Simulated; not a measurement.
**BeRu3: a listed cell, distorted in several ways**

Aim: see how energy, forces, stress and gap of BeRu3 answer to swapped elements, distortions that keep the symmetry. Nothing is relaxed unless a step says so.

Method: DFT PBE, scalar-relativistic, plane waves, PAW.

## (1) The system as given

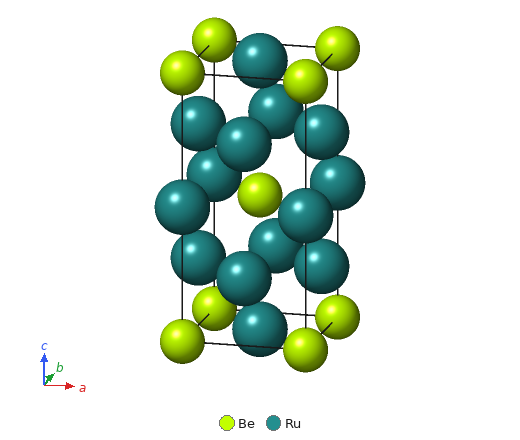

The starting structure, seen slightly off an axis (beryllium green, ruthenium teal). Atoms on the faces are drawn again on the opposite ones. The cell drawn here is the conventional one.

Coordinates:

```cif
data_structure
_symmetry_space_group_name_H-M 'P 1'
_symmetry_Int_Tables_number 1
_cell_length_a 4.7065
_cell_length_b 4.7065
_cell_length_c 4.7065
_cell_angle_alpha 134.877
_cell_angle_beta 134.877
_cell_angle_gamma 65.722
_cell_volume 51.56
loop_
_atom_site_label
_atom_site_type_symbol
_atom_site_fract_x
_atom_site_fract_y
_atom_site_fract_z
_atom_site_occupancy
Be1 Be 0.00000 0.00000 0.00000 1
Ru1 Ru 0.75000 0.25000 0.50000 1
Ru2 Ru 0.25000 0.75000 0.50000 1
Ru3 Ru 0.50000 0.50000 0.00000 1
```

The structure comes from the Materials Project (structure only).

## (2) A change within the space group

The change: strain xx, yy, zz, yz, xz, xy = -2.4, -2.4, +3.6, +0.0, +0.0, +0.0 %.

The input, input.yaml:

```yaml
crystal:
  lattice:
    - [-1.7629644643, 1.7629644643, 4.0969032385]
    - [1.7629644643, -1.7629644643, 4.0969032385]
    - [1.7629644643, 1.7629644643, -4.0969032385]
  atoms:
    - { symbol: Be, position: [0.0, 0.0, 0.0] }
    - { symbol: Ru, position: [0.75, 0.25, 0.5] }
    - { symbol: Ru, position: [0.25, 0.75, 0.5] }
    - { symbol: Ru, position: [0.5, 0.5, 0.0] }
basis:
  ecutwfc: 420
kpoints:
  mp_grid: { grid: [16, 16, 16] }
hamiltonian:
  xc: pbe
scf:
  occupations: { method: gaussian, width: 0.1 }
output:
  forces: true
  stress: true
  eigenvalues: true
```

Started as:

```sh
dft run input.yaml --threads 1 --pin off --max-ram 1331MiB --backend cpu --events-out ev --progress --plain --runs-dir out
```

Log:

```text
Warning: RAYON_NUM_THREADS=1 ignored (pool sized by the plan → 1); use --threads N
Engine: dft, x86_64-unknown-linux-gnu
Pseudopotentials: kind: paw
Pseudopotential: Be, paw, valence charge 2, recommended cutoff 420 eV (normal), Be.paw
Pseudopotential: Ru, paw, valence charge 16, recommended cutoff 420 eV (normal), Ru.paw
Functional definition: PBE
  parameter kappa = 0.804
  parameter beta = 0.06672455060314922
  exchange = pbe_x(kappa = kappa, mu = beta*pi^2/3)
  correlation = pbe_c(beta = beta)
Crystal: 4 atoms, lattice volume = 50.933 Å³
Basis set: ecut = 420 eV, 989 PW (Γ), exchange–correlation on 72×72×72 points (8 copies of the dense FFT grid, shifted against one another)
Bands: 30, of which v1, the nominal top of the filled ones, is band 25 counted from 1 (24 counted from 0)
Symmetry: 16 space group operations
Space group: I4/mmm (ITA 139), of the structure as read, at distance tolerance 3.7e-5 Å
k-points: 349 of 4096
Non-local potential: Be, projectors of the file, l = 0: 2, l = 1: 2, l = 2: 1
Non-local potential: Ru, projectors of the file, l = 0: 3, l = 1: 2, l = 2: 2, l = 3: 1
PAW form: soft (Blöchl's): semilocal exchange-correlation on the pseudo side does not see the compensation charge
PAW one-centre angular grid: Be, 110 points (default); XC on 64 Gauss nodes
PAW one-centre angular grid: Ru, 590 points (default); XC on 64 Gauss nodes
Initial density: superposition of atomic densities (neutral atoms: chi_scale 0, normalization atom), corrected by the library's trained network
Initial wavefunctions: pseudopotential atomic-orbital guess
Functional: x = pbe(κ = 0.804, μ = 0.2195149727645171), c = pbe(β = 0.06672455060314922)
SCF iter   1: F=—  HF=-17728.354147 eV  |F-HF|=—  |Δ(HF+E_count)|=         —  Δρ=1.01e-2  dr2=2.24e-2  ethr=1.77e-3  ⟨swp⟩=5.0  Hψ=41146  notcnv=0
preconditioner: auto → Kerker (q_TF=auto, 2.720 Å⁻¹)  [metal: Δε(μ)=0.005 eV  Ē_g=4.829 eV  σ=0.100 eV  W_gap=0.03  n_scr=14 (ndim 8)  ℏωp=26.5 eV  f_vac=0.000  D(μ)=3.64/eV (n_scr^D=36)]
SCF iter   2: F=—  HF=-17728.351444 eV  |F-HF|=—  |Δ(HF+E_count)|=   2.70e-3  Δρ=4.75e-3  dr2=6.34e-3  ethr=4.48e-5  ⟨swp⟩=1.7  Hψ=13876  notcnv=0
SCF iter   3: F=—  HF=-17728.350677 eV  |F-HF|=—  |Δ(HF+E_count)|=   7.66e-4  Δρ=7.75e-4  dr2=3.12e-4  ethr=1.27e-5  ⟨swp⟩=2.5  Hψ=17968  notcnv=0
SCF iter   4: F=—  HF=-17728.350616 eV  |F-HF|=—  |Δ(HF+E_count)|=   6.14e-5  Δρ=1.72e-4  dr2=1.42e-5  ethr=6.24e-7  ⟨swp⟩=2.2  Hψ=15048  notcnv=0
SCF iter   5: F=—  HF=-17728.350610 eV  |F-HF|=—  |Δ(HF+E_count)|=   5.96e-6  Δρ=5.07e-5  dr2=1.12e-6  ethr=2.83e-8  ⟨swp⟩=2.0  Hψ=15448  notcnv=0
SCF iter   6: F=-17728.350610 eV  HF=-17728.350610 eV  |F-HF|=1.76e-9  |Δ(HF+E_count)|=   5.50e-8  Δρ=8.91e-6  dr2=2.07e-8  ethr=2.00e-10  ⟨swp⟩=6.3  Hψ=44089  notcnv=0
SCF 1 converged in 6 iterations: F = -17728.350610 eV  dr2 = 2.07e-8
SCF converged after 6 iterations
Free energy (F): -17728.350610 eV
Harris-Foulkes:  -17728.350610 eV  (|F-HF|=1.76e-9)
Internal energy: -17728.332630 eV  (E = F + TS)
E sigma→0 (E₀):  -17728.341620 eV
Entropy (-TS):   -0.017980 eV (-4.495 meV/atom)
Fermi energy:    19.860623 eV
--- Per-component energies (eV) ---
  E_band       = -296.458225
  E_kinetic    = 1564.998502
  E_local      = -4696.378803  (includes V_loc(G=0)·N_el)
  E_nonlocal   = 1036.526360
  E_hartree    = 1602.347823
  E_xc         = -590.919258
  E_vxc        = -737.825500  (∫ρ·V_xc dr)
  E_paw        = -10443.093487  (= ΣΔE_a)
  E_vpaw       = -668.471715  (= ΣTr[D̂ρ^β])
  E_aug_tail   = -0.000543  (compensation charges beyond the density's cutoff)
  E_ewald      = -6201.813224
  E_smearing   = -0.017980  (= −TS)
  E_closure    = 0.000000  (closes the sum)
  Σ components = -17728.350610   (vs F -17728.350610, Δ=0.00e0)
--- Forces (eV/Å), atoms counted from 1 ---
  atom   1  Be    -0.00000000     0.00000000     0.00000000
  atom   2  Ru     0.00000000    -0.00000000     0.00000000
  atom   3  Ru     0.00000000    -0.00000000     0.00000000
  atom   4  Ru     0.00000000     0.00000000    -0.00000000
  max |Σ_I F_I| component: 1.73e-17 eV/Å
--- Stress (GPa, compression-positive) ---
        5.698358       0.000000       0.000000
        0.000000       5.698358      -0.000000
       -0.000000       0.000000      -6.566030
  P = ⅓ Tr σ = 1.6102 GPa (16.102 kbar)
--- Band table (eV; the first three rows and the last of 349) ---
  k-point 0: bands = ["-53.1634", "-52.8717", "-52.6815", "-23.5340", "-23.5340", "-23.3750", "-22.8602", "-22.7090", "-22.7090", "-22.5493", "-22.5049", "-22.5049", "11.5567", "13.7507", "14.0668", "14.4209", "16.0187", "16.0187", "17.0161", "17.4677", "17.4677", "18.7545", "18.9810", "19.5680", "20.0724", "20.6111", "20.6111", "21.5420", "23.4977", "25.4204"]
  k-point 1: bands = ["-53.1577", "-52.8770", "-52.6817", "-23.5469", "-23.4955", "-23.3597", "-22.8795", "-22.7250", "-22.6947", "-22.5526", "-22.5342", "-22.5016", "11.6700", "13.8592", "14.1487", "14.5171", "15.8883", "16.1033", "17.0539", "17.3900", "17.4461", "18.7962", "18.9638", "19.2887", "19.5520", "20.6101", "21.4075", "21.4622", "23.1653", "25.3641"]
  k-point 2: bands = ["-53.1416", "-52.8920", "-52.6824", "-23.5784", "-23.3851", "-23.3206", "-22.9237", "-22.7958", "-22.6642", "-22.5915", "-22.5627", "-22.4929", "11.9962", "14.1799", "14.3185", "14.8469", "15.5681", "16.3483", "17.1716", "17.1724", "17.3886", "18.3612", "18.7761", "19.0533", "19.4970", "20.4857", "21.0459", "22.4721", "22.6040", "25.1336"]
  k-point 348: bands = ["-53.1512", "-52.8718", "-52.6945", "-23.5639", "-23.5639", "-23.1126", "-22.8558", "-22.8266", "-22.6058", "-22.6058", "-22.5752", "-22.5752", "12.8981", "13.5123", "14.1833", "14.5838", "14.9932", "14.9932", "15.5928", "17.0228", "18.6269", "19.2553", "19.7246", "19.7246", "21.0007", "21.0007", "21.5241", "21.7249", "22.4608", "22.4608"]
```

Wall time 57 s (1 thread of an x86-64 CPU, shared host); peak memory 0.65 GiB.

## (3) Substitution of an element, cell strained: Ru → Pd, first probe

Against the listed cell: Pd takes all sites of Ru, and lengths are scaled by 0.976 as a first guess of the size; strain xx, yy, zz, yz, xz, xy = -3.0, -3.0, -3.0, +0.0, +0.0, +0.0 %.

The input, input.yaml:

```yaml
crystal:
  lattice:
    - [-1.7109461912, 1.7109461912, 3.7458147106]
    - [1.7109461912, -1.7109461912, 3.7458147106]
    - [1.7109461912, 1.7109461912, -3.7458147106]
  atoms:
    - { symbol: Be, position: [0.0, 0.0, 0.0] }
    - { symbol: Pd, position: [0.75, 0.25, 0.5] }
    - { symbol: Pd, position: [0.25, 0.75, 0.5] }
    - { symbol: Pd, position: [0.5, 0.5, 0.0] }
basis:
  ecutwfc: 420
kpoints:
  mp_grid: { grid: [8, 8, 8] }
hamiltonian:
  xc: pbe
scf:
  occupations: { method: gaussian, width: 0.1 }
output:
  forces: true
  stress: true
  eigenvalues: true
```

Started as:

```sh
dft run input.yaml --threads 1 --pin off --max-ram 1331MiB --backend cpu --events-out ev --progress --plain --runs-dir out
```

Log:

```text
Warning: RAYON_NUM_THREADS=1 ignored (pool sized by the plan → 1); use --threads N
[... 3 set-up lines as earlier in the session ...]
Pseudopotential: Pd, paw, valence charge 18, recommended cutoff 420 eV (normal), Pd.paw
[... 5 set-up lines as earlier in the session ...]
Crystal: 4 atoms, lattice volume = 43.861 Å³
Basis set: ecut = 420 eV, 845 PW (Γ), exchange–correlation on 60×60×60 points (8 copies of the dense FFT grid, shifted against one another)
Bands: 34, of which v1, the nominal top of the filled ones, is band 28 counted from 1 (27 counted from 0)
[... 1 set-up line as earlier in the session ...]
Space group: I4/mmm (ITA 139), of the structure as read, at distance tolerance 3.5e-5 Å
k-points: 59 of 512
[... 1 set-up line as earlier in the session ...]
Non-local potential: Pd, projectors of the file, l = 0: 2, l = 1: 2, l = 2: 2, l = 3: 1
[... 2 set-up lines as earlier in the session ...]
PAW one-centre angular grid: Pd, 590 points (default); XC on 64 Gauss nodes
[... 3 set-up lines as earlier in the session ...]
SCF iter   1: F=—  HF=-21009.795642 eV  |F-HF|=—  |Δ(HF+E_count)|=         —  Δρ=6.97e-3  dr2=9.38e-3  ethr=1.77e-3  ⟨swp⟩=5.4  Hψ=8449  notcnv=0  defer=1
preconditioner: auto → Kerker (q_TF=auto, 2.842 Å⁻¹)  [metal: Δε(μ)=0.009 eV  Ē_g=9.749 eV  σ=0.100 eV  W_gap=0.05  n_scr=14 (ndim 8)  ℏωp=31.7 eV  f_vac=0.000  D(μ)=2.94/eV (n_scr^D=32)]
SCF iter   2: F=—  HF=-21009.794442 eV  |F-HF|=—  |Δ(HF+E_count)|=   1.20e-3  Δρ=3.42e-3  dr2=2.74e-3  ethr=1.67e-5  ⟨swp⟩=1.2  Hψ=2497  notcnv=0  defer=4
SCF iter   3: F=—  HF=-21009.793897 eV  |F-HF|=—  |Δ(HF+E_count)|=   5.45e-4  Δρ=7.75e-4  dr2=3.24e-4  ethr=4.90e-6  ⟨swp⟩=2.3  Hψ=2699  notcnv=0  defer=4
SCF iter   4: F=—  HF=-21009.793808 eV  |F-HF|=—  |Δ(HF+E_count)|=   8.96e-5  Δρ=2.25e-4  dr2=3.98e-5  ethr=5.79e-7  ⟨swp⟩=2.2  Hψ=2877  notcnv=0  defer=4
SCF iter   5: F=—  HF=-21009.793798 eV  |F-HF|=—  |Δ(HF+E_count)|=   9.31e-6  Δρ=6.39e-5  dr2=3.58e-6  ethr=7.11e-8  ⟨swp⟩=2.1  Hψ=2635  notcnv=0  defer=4
SCF iter   6: F=—  HF=-21009.793798 eV  |F-HF|=—  |Δ(HF+E_count)|=   6.27e-7  Δρ=2.09e-5  dr2=2.27e-7  ethr=6.39e-9  ⟨swp⟩=2.1  Hψ=2528  notcnv=0  defer=4
SCF iter   7: F=-21009.793798 eV  HF=-21009.793798 eV  |F-HF|=6.65e-9  |Δ(HF+E_count)|=   5.09e-8  Δρ=3.91e-6  dr2=8.59e-9  ethr=1.79e-10  ⟨swp⟩=7.2  Hψ=7786  notcnv=0
SCF 1 converged in 7 iterations: F = -21009.793798 eV  dr2 = 8.59e-9
SCF converged after 7 iterations
Free energy (F): -21009.793798 eV
Harris-Foulkes:  -21009.793798 eV  (|F-HF|=6.65e-9)
Internal energy: -21009.778851 eV  (E = F + TS)
E sigma→0 (E₀):  -21009.786324 eV
Entropy (-TS):   -0.014947 eV (-3.737 meV/atom)
Fermi energy:    23.085385 eV
--- Per-component energies (eV) ---
  E_band       = -261.104307
  E_kinetic    = 1587.143202
  E_local      = -5516.715084  (includes V_loc(G=0)·N_el)
  E_nonlocal   = 656.245062
  E_hartree    = 2337.565308
  E_xc         = -535.462428
  E_vxc        = -668.955182  (∫ρ·V_xc dr)
  E_paw        = -11312.907612  (= ΣΔE_a)
  E_vpaw       = -993.955257  (= ΣTr[D̂ρ^β])
  E_aug_tail   = 0.000652  (compensation charges beyond the density's cutoff)
  E_ewald      = -8225.647951
  E_smearing   = -0.014947  (= −TS)
  E_closure    = 0.000000  (closes the sum)
  Σ components = -21009.793798   (vs F -21009.793798, Δ=0.00e0)
--- Forces (eV/Å), atoms counted from 1 ---
  atom   1  Be     0.00000000     0.00000000     0.00000000
  atom   2  Pd     0.00000000    -0.00000000     0.00000000
  atom   3  Pd     0.00000000    -0.00000000     0.00000000
  atom   4  Pd     0.00000000     0.00000000     0.00000000
  max |Σ_I F_I| component: 4.86e-17 eV/Å
--- Stress (GPa, compression-positive) ---
       78.226857       0.000000      -0.000000
        0.000000      78.226857      -0.000000
        0.000000       0.000000      59.549020
  P = ⅓ Tr σ = 72.0009 GPa (720.009 kbar)
--- Band table (eV; the first three rows and the last of 59) ---
  k-point 0: bands = ["-62.0745", "-61.9094", "-61.8318", "-28.1084", "-28.1084", "-28.0982", "-27.7731", "-27.7731", "-27.5719", "-27.3751", "-27.3616", "-27.3616", "13.4372", "15.7658", "15.8157", "16.1509", "17.6782", "17.6782", "18.4726", "18.7083", "18.7083", "20.2358", "20.5998", "21.1382", "22.0235", "22.0235", "22.6436", "23.3098", "24.3105", "28.4839", "28.4839", "32.0883", "32.5865", "32.5865"]
  k-point 1: bands = ["-62.0595", "-61.9101", "-61.8457", "-28.1799", "-28.0159", "-27.9961", "-27.8175", "-27.7819", "-27.5406", "-27.4788", "-27.3881", "-27.3526", "13.8874", "16.0535", "16.1646", "16.4885", "17.2910", "18.0092", "18.5140", "18.5976", "18.6717", "20.2440", "20.4524", "20.7223", "21.0017", "21.8348", "22.2296", "23.5806", "25.2474", "27.8684", "28.5398", "30.4148", "32.1629", "32.4845"]
  k-point 2: bands = ["-62.0221", "-61.9129", "-61.8792", "-28.2549", "-27.9025", "-27.8996", "-27.8600", "-27.7206", "-27.6998", "-27.4857", "-27.4312", "-27.3349", "15.0543", "16.0684", "16.8669", "17.2408", "17.5453", "17.9324", "18.4973", "18.9248", "18.9663", "19.0258", "19.9644", "20.4573", "20.9886", "21.3483", "21.3732", "23.1774", "26.1063", "27.3988", "28.0389", "28.8112", "31.5196", "31.7934"]
  k-point 58: bands = ["-62.0236", "-61.9608", "-61.8320", "-28.1814", "-28.1814", "-27.7508", "-27.7364", "-27.6670", "-27.6670", "-27.5662", "-27.3924", "-27.3924", "14.7716", "15.5676", "16.4228", "16.4282", "16.5078", "16.5078", "16.9674", "19.2652", "19.7622", "21.0316", "21.0337", "21.0337", "22.4776", "22.4776", "22.6104", "23.0298", "24.3090", "24.8621", "24.8621", "31.6727", "34.2559", "34.9612"]
```

Wall time 10 s (1 thread of an x86-64 CPU, shared host); peak memory 0.37 GiB.

## (4) Substitution of an element, cell strained: Ru → Pd

Changes to input.yaml since step 3:

```diff
@@ -13,3 +13,3 @@
 kpoints:
-  mp_grid: { grid: [8, 8, 8] }
+  mp_grid: { grid: [18, 18, 18] }
 hamiltonian:
@@ -22 +22,5 @@
   eigenvalues: true
+  write_density: true
+  write_potential: true
+  elf: true
+  volumetric_format: npy
```

Started as:

```sh
dft run input.yaml --threads 1 --pin off --max-ram 1331MiB --backend cpu --events-out ev --progress --plain --runs-dir out
```

Log:

```text
Warning: RAYON_NUM_THREADS=1 ignored (pool sized by the plan → 1); use --threads N
[... 9 set-up lines as earlier in the session ...]
Crystal: 4 atoms, lattice volume = 43.861 Å³
Basis set: ecut = 420 eV, 845 PW (Γ), exchange–correlation on 60×60×60 points (8 copies of the dense FFT grid, shifted against one another)
Bands: 34, of which v1, the nominal top of the filled ones, is band 28 counted from 1 (27 counted from 0)
[... 2 set-up lines as earlier in the session ...]
k-points: 480 of 5832
[... 8 set-up lines as earlier in the session ...]
SCF iter   1: F=—  HF=-21009.790543 eV  |F-HF|=—  |Δ(HF+E_count)|=         —  Δρ=6.81e-3  dr2=8.32e-3  ethr=1.77e-3  ⟨swp⟩=5.3  Hψ=67859  notcnv=0  defer=4
preconditioner: auto → Kerker (q_TF=auto, 2.842 Å⁻¹)  [metal: Δε(μ)=0.002 eV  Ē_g=9.748 eV  σ=0.100 eV  W_gap=0.01  n_scr=14 (ndim 8)  ℏωp=31.7 eV  f_vac=0.000  D(μ)=2.61/eV (n_scr^D=30)]
SCF iter   2: F=—  HF=-21009.789456 eV  |F-HF|=—  |Δ(HF+E_count)|=   1.09e-3  Δρ=3.38e-3  dr2=2.80e-3  ethr=1.49e-5  ⟨swp⟩=1.3  Hψ=20441  notcnv=0  defer=8
SCF iter   3: F=—  HF=-21009.788842 eV  |F-HF|=—  |Δ(HF+E_count)|=   6.14e-4  Δρ=7.73e-4  dr2=3.57e-4  ethr=5.00e-6  ⟨swp⟩=2.4  Hψ=22892  notcnv=0  defer=8
SCF iter   4: F=—  HF=-21009.788738 eV  |F-HF|=—  |Δ(HF+E_count)|=   1.04e-4  Δρ=2.26e-4  dr2=3.98e-5  ethr=6.38e-7  ⟨swp⟩=2.1  Hψ=23311  notcnv=0  defer=8
SCF iter   5: F=—  HF=-21009.788728 eV  |F-HF|=—  |Δ(HF+E_count)|=   1.03e-5  Δρ=6.03e-5  dr2=2.99e-6  ethr=7.10e-8  ⟨swp⟩=2.1  Hψ=21862  notcnv=0  defer=8
SCF iter   6: F=—  HF=-21009.788727 eV  |F-HF|=—  |Δ(HF+E_count)|=   4.90e-7  Δρ=2.02e-5  dr2=1.71e-7  ethr=5.35e-9  ⟨swp⟩=2.2  Hψ=21109  notcnv=0  defer=8
SCF iter   7: F=-21009.788727 eV  HF=-21009.788727 eV  |F-HF|=6.99e-9  |Δ(HF+E_count)|=   3.81e-8  Δρ=3.94e-6  dr2=8.71e-9  ethr=1.79e-10  ⟨swp⟩=10.2  Hψ=97957  notcnv=0
SCF 1 converged in 7 iterations: F = -21009.788727 eV  dr2 = 8.71e-9
SCF converged after 7 iterations
Free energy (F): -21009.788727 eV
Harris-Foulkes:  -21009.788727 eV  (|F-HF|=6.99e-9)
Internal energy: -21009.775468 eV  (E = F + TS)
E sigma→0 (E₀):  -21009.782097 eV
Entropy (-TS):   -0.013260 eV (-3.315 meV/atom)
Fermi energy:    23.099595 eV
--- Per-component energies (eV) ---
  E_band       = -261.093540
  E_kinetic    = 1587.158749
  E_local      = -5516.743436  (includes V_loc(G=0)·N_el)
  E_nonlocal   = 656.259798
  E_hartree    = 2337.579779
  E_xc         = -535.463723
  E_vxc        = -668.956760  (∫ρ·V_xc dr)
  E_paw        = -11312.919337  (= ΣΔE_a)
  E_vpaw       = -993.974125  (= ΣTr[D̂ρ^β])
  E_aug_tail   = 0.000652  (compensation charges beyond the density's cutoff)
  E_ewald      = -8225.647951
  E_smearing   = -0.013260  (= −TS)
  E_closure    = 0.000000  (closes the sum)
  Σ components = -21009.788727   (vs F -21009.788727, Δ=0.00e0)
--- Forces (eV/Å), atoms counted from 1 ---
  atom   1  Be     0.00000000     0.00000000    -0.00000000
  atom   2  Pd     0.00000000    -0.00000000     0.00000000
  atom   3  Pd     0.00000000    -0.00000000     0.00000000
  atom   4  Pd     0.00000000     0.00000000    -0.00000000
  max |Σ_I F_I| component: 3.47e-17 eV/Å
--- Stress (GPa, compression-positive) ---
       78.091264      -0.000000       0.000000
       -0.000000      78.091264       0.000000
        0.000000      -0.000000      59.928761
  P = ⅓ Tr σ = 72.0371 GPa (720.371 kbar)
--- Band table (eV; the first three rows and the last of 480) ---
  k-point 0: bands = ["-62.0749", "-61.9024", "-61.8372", "-28.1166", "-28.1166", "-28.0937", "-27.7619", "-27.7619", "-27.5715", "-27.3704", "-27.3681", "-27.3681", "13.4375", "15.7591", "15.8158", "16.1434", "17.6765", "17.6765", "18.4822", "18.7135", "18.7135", "20.2451", "20.6044", "21.1381", "22.0228", "22.0228", "22.6357", "23.3102", "24.3007", "28.4857", "28.4857", "32.0899", "32.5838", "32.5838"]
  k-point 1: bands = ["-62.0717", "-61.9026", "-61.8401", "-28.1419", "-28.0935", "-28.0663", "-27.7725", "-27.7636", "-27.5638", "-27.3925", "-27.3729", "-27.3661", "13.5292", "15.8390", "15.8760", "16.2050", "17.5856", "17.7429", "18.5067", "18.6751", "18.7055", "20.2484", "20.6289", "21.1098", "21.4862", "22.0073", "22.5475", "23.9173", "24.1111", "28.3702", "28.4914", "31.9557", "32.2650", "32.4626"]
  k-point 2: bands = ["-62.0626", "-61.9033", "-61.8484", "-28.1755", "-28.0269", "-28.0262", "-27.7994", "-27.7694", "-27.5447", "-27.4615", "-27.3807", "-27.3606", "13.7962", "16.0151", "16.0755", "16.4094", "17.3555", "17.9392", "18.5598", "18.5808", "18.6838", "20.2502", "20.6562", "20.7027", "21.0312", "21.8923", "22.3023", "23.6805", "24.9647", "28.0040", "28.5256", "30.7410", "32.2200", "32.4770"]
  k-point 479: bands = ["-62.0291", "-61.9488", "-61.8374", "-28.1867", "-28.1867", "-27.7505", "-27.7276", "-27.6572", "-27.6572", "-27.5658", "-27.4005", "-27.4005", "14.7689", "15.5634", "16.4138", "16.4296", "16.5092", "16.5092", "16.9739", "19.2656", "19.7730", "21.0313", "21.0313", "21.0362", "22.4818", "22.4818", "22.6023", "23.0333", "24.2992", "24.8635", "24.8635", "31.6722", "34.2555", "34.9578"]
```

It took 90 s on 1 thread of an x86-64 CPU, shared host; peak memory 0.7 GiB.

Axes a, b and c in the maps are those of this run's conventional cell (a, b, c = 3.422, 3.422, 7.492 Å).

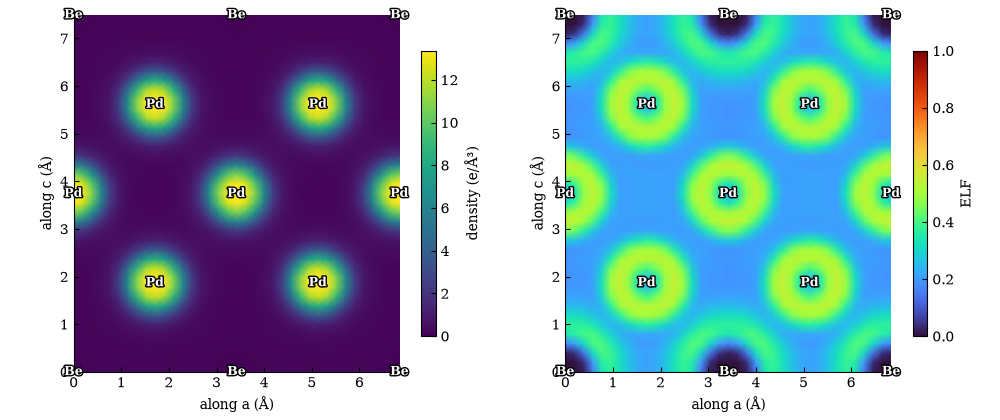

Density (left) and ELF (right) in a lattice plane of the grid's cell (edges 3.42 and 7.49 Å, at 0.000 of the third edge), which holds Be and Pd. Only atoms in the plane are labelled. Both are smooth fields of the valence electrons: close to the nuclei they are not physical.

(Continued in part 2 of 2.)
